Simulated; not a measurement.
# InAs (F-43m): stress along the axis against strain, fitted and tested on a withheld row

The database entry behind the starting cell differs from later determinations by our own check (about 0.4 % short), so it need not match the best structure at ambient conditions.

System: InAs (F-43m), 1 As and 1 In in the cell. From the study “InAs (F-43m): modes against uniaxial strain along [110]”.

Method: DFT LDA, scalar-relativistic, plane waves, PAW; PAW set soft_1. Settings shared by all rows: cutoff 420 eV, 12×12×12 k-mesh, Gaussian occupations. The PAW files were made for PBE; the program adapts parts of them to the functional of the run, but their partial waves stay those of PBE, an approximation that was not tested in this session. Only the zone centre was solved, so an instability at another wavevector cannot show here. The k mesh is shifted off Γ, so the gap on the mesh misses a band edge that lies there. The shift also lowers the symmetry that the program can use, which splits degenerate modes slightly; labels are left out.

Stress is positive in compression; energies are extrapolated to zero smearing, and E0 is that at rest; the edges not held and the atoms are relaxed in each cell; all runs use 12×12×12 k points and Gaussian smearing of 0.015 eV.

Computed values, one withheld:

```csv
strain (%),stress along the axis (GPa)
-4,?
-3,2.434
-2,1.591
-1,0.780
0,-0.006
1,-0.763
2,-1.487
3,-2.181
4,-2.843
```

Q: Choose a law, fit it, and give the withheld stress along the axis (strain = -4 %).

**Law.** Hooke's law makes the stress proportional to the strain at first, and higher-order elasticity bends the line, so a cubic is fitted; stress is positive in compression. In symbols, σ = c0 + c1 x + c2 x² + c3 x³, x in %, with stress along the axis in GPa.

**Fit.** Least squares on 8 rows gives c0 = -0.0063485, c1 = -0.77052, c2 = 0.014727 and c3 = 1.5404e-4.

```csv
strain (%),computed,fit,computed − fit
-3,2.434,2.4336,0.0004
-2,1.591,1.5924,-0.0014
-1,0.780,0.7787,0.0013
0,-0.006,-0.0063,0.0003
1,-0.763,-0.7620,-0.0010
2,-1.487,-1.4872,0.0002
3,-2.181,-2.1812,0.0002
4,-2.843,-2.8429,-0.0001
```

The slope at zero strain gives a Young’s modulus of −100 c1 = 77.1 GPa along [110].

**Prediction.** At strain = -4 % the law predicts 3.3015 GPa. The computed value is 3.304 GPa, 0.0025 above the prediction (0.1 % of it). The row lies beyond the fitted rows, so this is an extrapolation. The miss is 3.2 times the rms residual of the fit, 0.0008.

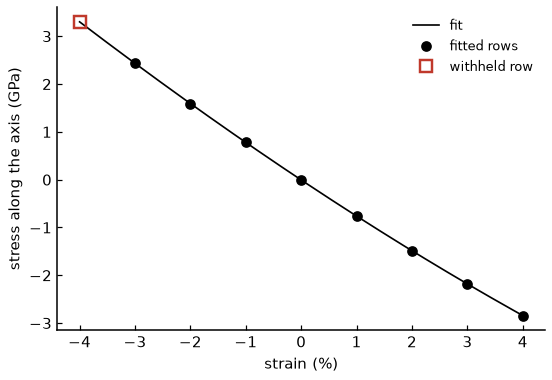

The rows, the fitted law and the withheld row.

Wall times in the study that this comes from, which may hold more runs than are used here (LDA, InAs, 2 atoms, k-mesh 12×12×12, cutoff 420 eV), all on 4 threads of Arm Neoverse V1, shared host:

| run | runs | wall time |
| --- | --- | --- |
| cell relaxation | 10 | 7.9 to 63 s each |
| DFPT phonons | 9 | 40 s to 1.9 min each |

[Logs are printed without paths, hosts, clocks, repeated set-up lines and the standing remarks that a program may print on its own settings, such as how far it seeks lower states.]

[Hosts, paths, dates, database ids (printed as entryN), source tags and the programs' standing remarks are cut or masked in the printed files.]
